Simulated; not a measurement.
# Foreign atoms in AlN: formation energies and levels

Foreign atoms in AlN (P6₃mc): Au on an Al site (Au_Al); Co on an Al site (Co_Al); In on an Al site (In_Al); Cs on an Al site (Cs_Al); La on an Al site (La_Al); Lu on an Al site (Lu_Al). All were run with r²SCAN. Each line is the lowest formation energy of one defect, its slope the charge, its dots the transition levels. Chemical potentials are those of the pure elements.

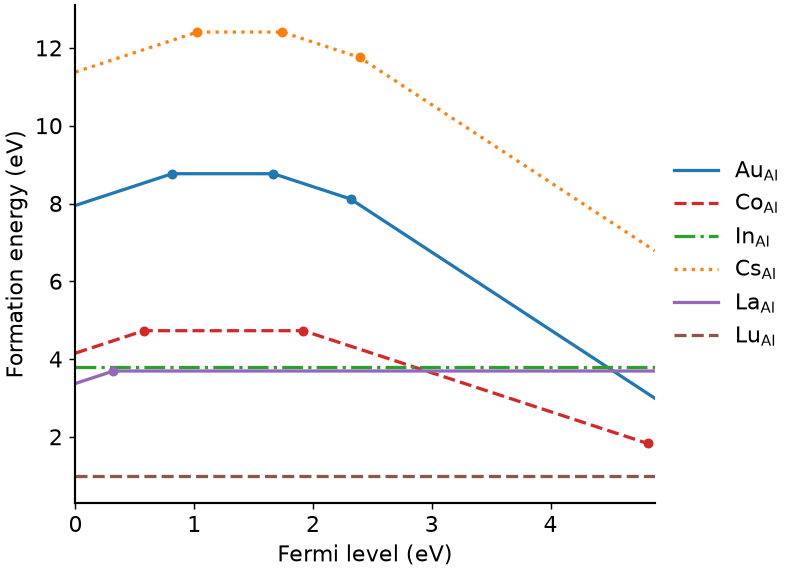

La_Al is a donor with its level in the gap, 4.56 eV below the conduction edge. Au_Al, Co_Al and Cs_Al can act either way, depending on the Fermi level.

| defect | charge states | transition levels above the valence edge (eV) |
| --- | --- | --- |
| Au_Al | +1 to −2 | +1/0 at 0.81, 0/−1 at 1.67 and −1/−2 at 2.32 |
| Co_Al | +1 to −2 | +1/0 at 0.58, 0/−1 at 1.92 and −1/−2 at 4.82 |
| In_Al | 0 to −1 | none, 0 throughout |
| Cs_Al | +1 to −2 | +1/0 at 1.03, 0/−1 at 1.74 and −1/−2 at 2.39 |
| La_Al | +1 to −1 | +1/0 at 0.32 |
| Lu_Al | 0 to −1 | none, 0 throughout |

Charged states carry finite-size corrections of up to 0.82 eV. Levels within about 0.2 eV of a band edge can't be told from shallow ones in a cell of 72 atoms. The gap is 4.88 eV in r²SCAN, as a rule still less than the measured one. Compounds of the foreign elements can set lower chemical potentials, which raises each defect's energy by an amount of its own and leaves its levels alone; so compare slopes and levels rather than heights.

Unless a measurement is named, the values are calculated.

Measured cost of this study's runs, whether or not they are used above, on shared hosts:

| run | level | formula | atoms | charge | k-mesh | cutoff | hardware | runs | wall time |
| --- | --- | --- | --- | --- | --- | --- | --- | --- | --- |
| relaxation of atoms | r2SCAN | various | 72 | -2 to 0 | 1×1×1 | 500 eV | 4 threads of Arm Neoverse V2 | 6 | 62 s to 4.7 min each |
| relaxation of atoms | r2SCAN, spin-polarised | various | 72 | -2 to +1 | 1×1×1 | 500 eV | 4 threads of Arm Neoverse V2 | 16 | 2.4 to 6.4 min each |
| relaxation of atoms and bands | r2SCAN | AlN | 8 | 0 | 3×3×1 | 500 eV | 4 threads of Arm Neoverse V2 | 4 | 8.8 to 9.5 s each |
| SCF, from a saved state | r2SCAN | various | 72 | -2 to 0 | 2×2×2 | 500 eV | 4 threads of Arm Neoverse V2 | 21 | 57 s to 7 min each |
| SCF and fields at the nuclei, from a saved state | r2SCAN, spin-polarised | various | 72 | -2 to +1 | 2×2×2 | 500 eV | 4 threads of Arm Neoverse V2 | 16 | 2.5 to 5.1 min each |
| SCF and bands | r2SCAN | AlN | 8 | 0 | 6×6×2 | 500 eV | 4 threads of Arm Neoverse V2 | 4 | 6 to 6.5 s each |
| place-levels (post-processing) | r2SCAN | various | 72 | 0 | – | – | 4 threads of Arm Neoverse V2 | 4 | 0.27 to 0.96 s each |
| relaxation of atoms | r2SCAN | CsAl35N36; LaAl35N36 | 72 | -2 to 0 | 1×1×1 | 500 eV | 4 threads of Arm Neoverse V1 | 3 | 2 to 2.3 min each |
| relaxation of atoms | r2SCAN, spin-polarised | CsAl35N36; LaAl35N36 | 72 | -1 to +1 | 1×1×1 | 500 eV | 4 threads of Arm Neoverse V1 | 6 | 4.7 to 11 min each |
| relaxation of atoms and bands | r2SCAN | AlN | 8 | 0 | 3×3×1 | 500 eV | 4 threads of Arm Neoverse V1 | 2 | 11 s each |
| SCF, from a saved state | r2SCAN | CsAl35N36; LaAl35N36 | 72 | -2 to 0 | 2×2×2 | 500 eV | 4 threads of Arm Neoverse V1 | 9 | 69 s to 1.9 min each |
| SCF and fields at the nuclei, from a saved state | r2SCAN, spin-polarised | CsAl35N36; LaAl35N36 | 72 | -1 to +1 | 2×2×2 | 500 eV | 4 threads of Arm Neoverse V1 | 6 | 2.9 to 4.1 min each |
| SCF and bands | r2SCAN | AlN | 8 | 0 | 6×6×2 | 500 eV | 4 threads of Arm Neoverse V1 | 2 | 7.5 to 7.6 s each |
| place-levels (post-processing) | r2SCAN | CsAl35N36; LaAl35N36 | 72 | 0 | – | – | 4 threads of Arm Neoverse V1 | 2 | 0.37 to 0.68 s each |

Each time is that of one step. Some steps read the files of earlier runs, which need not all be listed here.
